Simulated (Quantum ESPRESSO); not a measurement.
Single-point calculation of Ru

Ru (P6₃/mmc, 2 atoms in the cell), computed with Kohn-Sham DFT of a periodic cell, PBE, SG15 PBE 1.2, no spin polarisation (Quantum ESPRESSO 7.5).

The structure derives from an entry of the Crystallography Open Database.

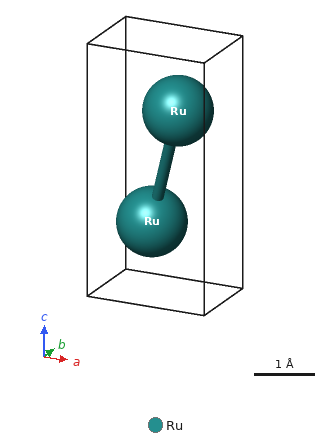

**Figure 1.** The structure (ball-and-stick view of the cell of the calculation, seen slightly off an axis). An atom can appear more than once, as a periodic image. Near neighbours in the periodic cell (some may lie outside the picture): Ru has 12 Ru at 2.65 to 2.71 Å.

## Input file
```
&CONTROL
  calculation = 'scf'
  prefix = 'pwscf'
  outdir = './tmp'
  pseudo_dir = './pseudo'
  tprnfor = .true.
  tstress = .true.
  disk_io = 'nowf'
/
&SYSTEM
  ibrav = 0
  nat = 2
  ntyp = 1
  ecutwfc = 70
  nbnd = 24
  occupations = 'smearing'
  smearing = 'fd'
  degauss = 0.00367493
/
&ELECTRONS
  conv_thr = 4d-10
  electron_maxstep = 120
  mixing_beta = 0.5
/
ATOMIC_SPECIES
Ru   101.0700 Ru_ONCV_PBE-1.2.upf
CELL_PARAMETERS angstrom
   2.7058000000    0.0000000000    0.0000000000
  -1.3529000000    2.3432915376    0.0000000000
   0.0000000000    0.0000000000    4.2819000000
ATOMIC_POSITIONS crystal
Ru     0.6666666667    0.3333333333    0.7500000000
Ru     0.3333333333    0.6666666667    0.2500000000
K_POINTS automatic
4 4 2 0 0 0
```

Machine: 2 threads of Arm Neoverse V2, 24 GiB of memory available, shared host.

Launch command:
```bash
OMP_NUM_THREADS=1 mpirun -n 2 pw.x -nk 2 -in pw.in > pw.out
```

## Output
```
This program is part of the open-source Quantum ESPRESSO suite
     for quantum simulation of materials; please cite
         "P. Giannozzi et al., J. Phys.:Condens. Matter 21 395502 (2009);
         "P. Giannozzi et al., J. Phys.:Condens. Matter 29 465901 (2017);
         "P. Giannozzi et al., J. Chem. Phys. 152 154105 (2020);
          URL
     in publications or presentations arising from this work. More details at

     Message from routine setup:
     using ibrav=0 with symmetry is DISCOURAGED, use correct ibrav instead

     K-points division:     npool     =       2
     Subspace diagonalization in iterative solution of the eigenvalue problem:
     a serial algorithm will be used

     G-vector sticks info
     --------------------
     sticks:   dense  smooth     PW     G-vecs:    dense   smooth      PW
     Sum         511     511    151                14509    14509    2417

     Using Slab Decomposition

     bravais-lattice index     =            0
     lattice parameter (alat)  =       5.1132  a.u.
     unit-cell volume          =     183.2125 (a.u.)^3
     number of atoms/cell      =            2
     number of atomic types    =            1
     number of electrons       =        32.00
     number of Kohn-Sham states=           24
     kinetic-energy cutoff     =      70.0000  Ry
     charge density cutoff     =     280.0000  Ry
     scf convergence threshold =      4.0E-10
     mixing beta               =       0.5000
     number of iterations used =            8  plain     mixing
     Exchange-correlation= PBE
                           (   1   4   3   4   0   0   0)

     celldm(1)=   5.113221  celldm(2)=   0.000000  celldm(3)=   0.000000
     celldm(4)=   0.000000  celldm(5)=   0.000000  celldm(6)=   0.000000

     crystal axes: (cart. coord. in units of alat)
               a(1) = (   1.000000   0.000000   0.000000 )
               a(2) = (  -0.500000   0.866025   0.000000 )
               a(3) = (   0.000000   0.000000   1.582489 )

     reciprocal axes: (cart. coord. in units 2 pi/alat)
               b(1) = (  1.000000  0.577350 -0.000000 )
               b(2) = (  0.000000  1.154701  0.000000 )
               b(3) = (  0.000000 -0.000000  0.631916 )

     PseudoPot. # 1 for Ru read from file:
     Ru_ONCV_PBE-1.2.upf
     Pseudo is Norm-conserving, Zval = 16.0
     Generated using ONCVPSP code by D. R. Hamann
     Using radial grid of  602 points,  6 beta functions with:
                l(1) =   0
                l(2) =   0
                l(3) =   1
                l(4) =   1
                l(5) =   2
                l(6) =   2

     atomic species   valence    mass     pseudopotential
     Ru               16.00   101.07000     Ru( 1.00)

     24 Sym. Ops., with inversion, found (12 have fractional translation)

   Cartesian axes

     site n.     atom                  positions (alat units)
         1        Ru     tau(   1) = (   0.5000000   0.2886751   1.1868671  )
         2        Ru     tau(   2) = (  -0.0000000   0.5773503   0.3956224  )

     number of k points=     8  Fermi-Dirac smearing, width (Ry)=  0.0037
                       cart. coord. in units 2pi/alat
        k(    1) = (   0.0000000   0.0000000   0.0000000), wk =   0.0625000
        k(    2) = (   0.0000000   0.0000000  -0.3159579), wk =   0.0625000
        k(    3) = (   0.0000000   0.2886751   0.0000000), wk =   0.3750000
        k(    4) = (   0.0000000   0.2886751  -0.3159579), wk =   0.3750000
        k(    5) = (   0.0000000  -0.5773503   0.0000000), wk =   0.1875000
        k(    6) = (   0.0000000  -0.5773503  -0.3159579), wk =   0.1875000
        k(    7) = (   0.2500000   0.4330127   0.0000000), wk =   0.3750000
        k(    8) = (   0.2500000   0.4330127  -0.3159579), wk =   0.3750000

     Dense  grid:    14509 G-vectors     FFT dimensions: (  27,  27,  48)

     Initial potential from superposition of free atoms

     starting charge      31.8777, renormalised to      32.0000
     Starting wfcs are random

     Self-consistent Calculation

     iteration #  1     ecut=    70.00 Ry     beta= 0.50
     Davidson diagonalization with overlap
     ethr =  1.00E-02,  avg # of iterations =  8.8

     Threshold (ethr) on eigenvalues was too large:
     Diagonalizing with lowered threshold

     Davidson diagonalization with overlap
     ethr =  2.01E-04,  avg # of iterations =  2.0

     total energy              =    -377.33499590 Ry
     estimated scf accuracy    <       0.05872395 Ry

     iteration #  2     ecut=    70.00 Ry     beta= 0.50
     Davidson diagonalization with overlap
     ethr =  1.84E-04,  avg # of iterations =  2.0

     total energy              =    -377.34784057 Ry
     estimated scf accuracy    <       0.00069956 Ry

     iteration #  3     ecut=    70.00 Ry     beta= 0.50
     Davidson diagonalization with overlap
     ethr =  2.19E-06,  avg # of iterations =  4.1

     total energy              =    -377.34791199 Ry
     estimated scf accuracy    <       0.00013650 Ry

     iteration #  4     ecut=    70.00 Ry     beta= 0.50
     Davidson diagonalization with overlap
     ethr =  4.27E-07,  avg # of iterations =  1.8

     total energy              =    -377.34792212 Ry
     estimated scf accuracy    <       0.00000728 Ry

     iteration #  5     ecut=    70.00 Ry     beta= 0.50
     Davidson diagonalization with overlap
     ethr =  2.27E-08,  avg # of iterations =  2.0

     total energy              =    -377.34792346 Ry
     estimated scf accuracy    <       0.00000092 Ry

     iteration #  6     ecut=    70.00 Ry     beta= 0.50
     Davidson diagonalization with overlap
     ethr =  2.86E-09,  avg # of iterations =  2.0

     total energy              =    -377.34792367 Ry
     estimated scf accuracy    <       0.00000002 Ry

     iteration #  7     ecut=    70.00 Ry     beta= 0.50
     Davidson diagonalization with overlap
     ethr =  5.40E-11,  avg # of iterations =  1.9

     total energy              =    -377.34792367 Ry
     estimated scf accuracy    <          5.0E-10 Ry

     iteration #  8     ecut=    70.00 Ry     beta= 0.50
     Davidson diagonalization with overlap
     ethr =  1.58E-12,  avg # of iterations =  2.0

     End of self-consistent calculation

          k = 0.0000 0.0000 0.0000 (  1797 PWs)   bands (ev):

   -49.1581 -48.9527 -19.7226 -18.6730 -18.6730 -18.5744 -18.5015 -18.5015
    15.9561  17.7643  21.4287  21.4287  21.5125  22.1166  22.1166  22.5416
    22.5416  25.1268  25.1268  25.1989  34.2519  39.2250  41.8270  42.4838

          k = 0.0000 0.0000-0.3160 (  1846 PWs)   bands (ev):

   -49.0562 -49.0562 -19.1625 -19.1625 -18.5876 -18.5876 -18.5876 -18.5876
    17.9129  17.9129  21.1898  21.1898  21.2421  21.2421  21.2421  21.2421
    24.5040  24.5040  24.5040  24.5040  38.7309  38.7309  42.0204  42.0204

          k = 0.0000 0.2887 0.0000 (  1810 PWs)   bands (ev):

   -49.0798 -48.9264 -19.5286 -19.0478 -18.8776 -18.7936 -18.6739 -18.5577
    17.7837  18.6336  20.1161  20.4011  21.5960  21.6101  22.4043  23.1638
    23.3433  23.6933  25.6219  31.3240  33.9415  38.2190  41.0316  41.2906

          k = 0.0000 0.2887-0.3160 (  1816 PWs)   bands (ev):

   -49.0035 -49.0035 -19.2800 -19.2800 -18.7866 -18.7866 -18.6766 -18.6766
    18.7121  18.7121  19.9927  19.9927  21.6618  21.6618  22.3951  22.3951
    24.5231  24.5231  25.6595  25.6595  39.5130  39.5130  40.8712  40.8712

          k = 0.0000-0.5774 0.0000 (  1826 PWs)   bands (ev):

   -48.9840 -48.9167 -19.4215 -19.2396 -19.2287 -18.9050 -18.8674 -18.6204
    17.8417  18.4137  18.6071  20.9095  21.8566  22.1406  22.4240  25.4618
    25.8584  25.8815  28.0433  30.1236  35.1369  35.8868  37.0865  38.3928

          k = 0.0000-0.5774-0.3160 (  1796 PWs)   bands (ev):

   -48.9503 -48.9503 -19.5376 -19.5376 -18.8327 -18.8327 -18.7642 -18.7642
    17.8946  17.8946  19.4408  19.4408  22.8804  22.8804  24.3871  24.3871
    25.7163  25.7163  27.3666  27.3666  34.5371  34.5371  40.8614  40.8614

          k = 0.2500 0.4330 0.0000 (  1809 PWs)   bands (ev):

   -48.9846 -48.9162 -19.2633 -19.2435 -19.1808 -18.9585 -18.8634 -18.7877
    18.6231  19.2132  19.4561  20.1247  20.7718  21.7839  22.4065  24.0552
    25.4886  25.5108  27.8009  33.4176  34.2113  35.3826  36.2617  39.8461

          k = 0.2500 0.4330-0.3160 (  1808 PWs)   bands (ev):

   -48.9504 -48.9504 -19.4283 -19.4283 -18.9845 -18.9845 -18.7293 -18.7293
    18.7443  18.7443  20.3097  20.3097  21.2651  21.2651  22.5909  22.5909
    25.6043  25.6043  29.0808  29.0808  36.8896  36.8896  37.5213  37.5213

     the Fermi energy is    24.0207 ev

!    total energy              =    -377.34792367 Ry
     estimated scf accuracy    <          4.7E-11 Ry
     smearing contrib. (-TS)   =      -0.00090217 Ry
     internal energy E=F+TS    =    -377.34702150 Ry

     The total energy is F=E-TS. E is the sum of the following terms:
     one-electron contribution =     -64.37333059 Ry
     hartree contribution      =      54.73181336 Ry
     xc contribution           =     -39.72109138 Ry
     ewald contribution        =    -327.98441289 Ry

     convergence has been achieved in   8 iterations

     Forces acting on atoms (cartesian axes, Ry/au):

     atom    1 type  1   force =     0.00000000    0.00000000    0.00000000
     atom    2 type  1   force =    -0.00000000   -0.00000000    0.00000000

     Total force =     0.000000     Total SCF correction =     0.000000

     Computing stress (Cartesian axis) and pressure

          total   stress  (Ry/bohr**3)                   (kbar)     P=        9.26
   0.00022357  -0.00000000   0.00000000           32.89       -0.00        0.00
  -0.00000000   0.00022357  -0.00000000           -0.00       32.89       -0.00
  -0.00000000  -0.00000000  -0.00025832           -0.00       -0.00      -38.00

=------------------------------------------------------------------------------=
   JOB DONE.
=------------------------------------------------------------------------------=
```

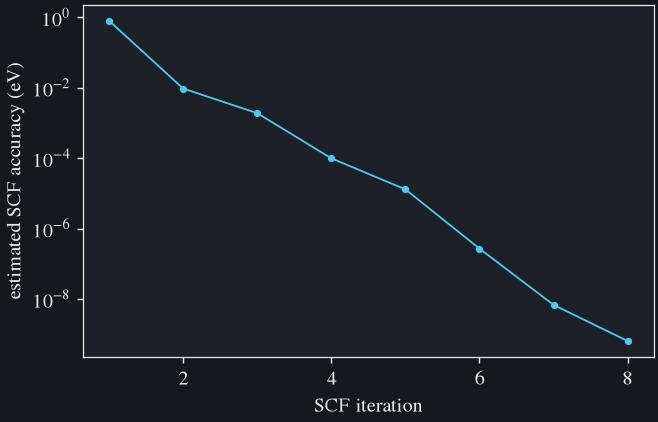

**Figure 2.** Convergence of the self-consistent field: estimated SCF accuracy against the iteration. The field takes 8 iterations in all.

## Key numbers

| quantity | value |
| --- | --- |
| outcome | converged |
| space group (tolerance 0.01 Å) | P6₃/mmc (194) |
| electrons treated | 32 |
| free energy | −5134.0801 eV |
| Fermi energy | 24.021 eV |
| gap on the k-point mesh | none (metallic) |
| pressure | 0.93 GPa |
| largest force (length of the vector) | under 0.001 eV/Å |
| wall time | 2.9 s (CPU time 5.8 s) |
| peak memory | 0.1 GiB |

## Remarks

Points of doubt noted for this run: coarse mesh. The k-point mesh is coarse for a cell of this size, so the results may not be converged.
